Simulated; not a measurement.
Consider TlBr (Pm-3m).

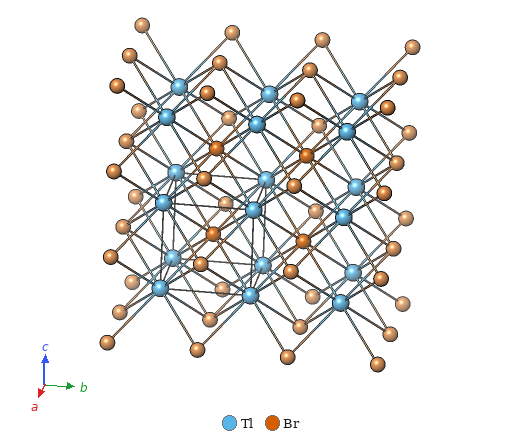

The structure (thallium blue, bromine orange). 1×2×2 cells are drawn. Some periodic images of atoms are drawn too.

```xyz
2
Lattice="3.9800 0.0000 0.0000 0.0000 3.9800 0.0000 0.0000 0.0000 3.9800" Properties=species:S:1:pos:R:3 pbc="T T T"
Tl    0.0000    0.0000    0.0000
Br    1.9900    1.9900    1.9900
```

The cell and positions come from the Crystallography Open Database and are kept as given unless a step says otherwise. Spin-orbit coupling is left out unless a run names it.

Gaps computed with an electronic-structure code without a self-energy: PBE 1.86 eV and DDH-PBE0 2.73 eV. The mean ε∞ by PBE perturbation theory is 6.03.

Question: What gap should G0W0 on PBE give (4×4×4 mesh, 404 empty bands, screening to 200 eV, PAW set soft_1 files)?

About 2.98 eV: on its mesh the run moves the gap from 1.86 eV by +1.13 eV. Among the scalar-relativistic levels given, DDH-PBE0 is nearest (−0.25 eV). One-shot corrections scale roughly with one over ε∞, here 0.17. Bands and cutoff are finite, so the gap is not at the basis limit. The miss can reach some tenths of an eV and take either sign; the mesh is an error of its own. The 4×4×4 mesh is coarse for this cell (its supercell is 16 Å along the shortest edge). The RPA ε∞ on it, from the PBE start, is 6.58; such meshes misread the long-range screening, most where the gap is narrow. Where an edge is built on 6p states of lead, bismuth or thallium, scalar-relativistic gaps usually stand too wide, by a few tenths to over one eV. The many-body steps are scalar-relativistic: spin-orbit coupling is not in them.

Measured cost of this study's runs, whether or not they are used above (TlBr, 2 atoms, cutoff 420 eV), all on 1 × NVIDIA GB200 (shared by up to 2 runs) with 24 threads of Arm Neoverse V2, shared host:

| run | level | k-mesh | empty bands | screening cutoff | frequencies | wall time |
| --- | --- | --- | --- | --- | --- | --- |
| SCF and bands | PBE | 6×6×6 | – | – | – | 2.2 s |
| G0W0 | PBE | 4×4×4 | 404 | 200 eV | contour deformation | 4.3 s |
| dielectric response | PBE | 6×6×6 | – | – | – | 4.1 s |
| SCF and bands | dielectric-dependent PBE0 | 4×4×4 | – | – | – | 5.9 s |

[Paths, hosts, dates, memory and timing lines, banners, echoed tables and standing remarks are left out of the program output.]

[Logs are printed without paths, hosts, clocks, repeated set-up lines and the standing remarks that a program may print on its own settings, such as how far it seeks lower states.]

[Runs of the session that timed out or met a known fault of the program may be left out.]

[Cells called generated may have been cut or substituted from an entry of the Crystallography Open Database or the Materials Project.]

[Hosts, paths, dates, database ids (printed as entryN), source tags and the programs' standing remarks are cut or masked in the printed files.]
